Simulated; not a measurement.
# SrMn₂P₂: which moments are parallel?

SrMn₂P₂, trigonal, space group P3̄m1 (No. 164). Collinear spins, PBEsol. Arrows show the moments; their direction in space is only a way to draw them. Other atoms are drawn small. Thin lines mark a cell that repeats in the calculation.

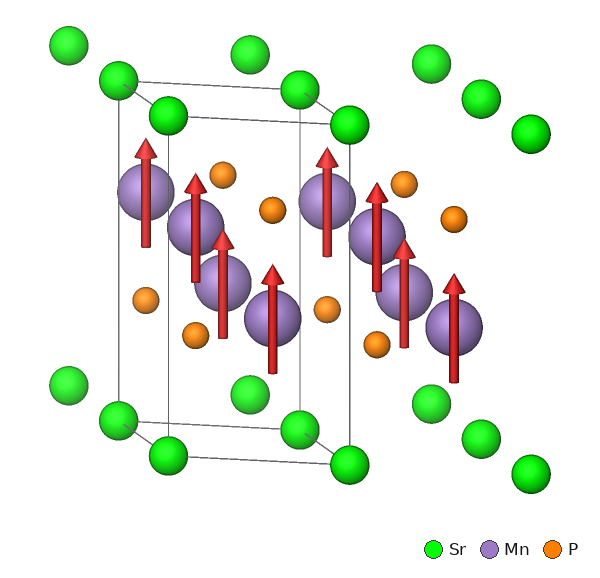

The Mn atoms carry 1.89 μB each, as the program attributes them to the atoms. All Mn moments point the same way: the order is ferromagnetic. Whether this order is the lowest in energy takes runs of other orders to tell.

Cost of the run (SCF, PBEsol, spin-polarised, SrMn2P2, 5 atoms, k-mesh 14×14×6, cutoff 420 eV): 9.2 s of wall time on 8 threads of Arm Neoverse V1, shared host.
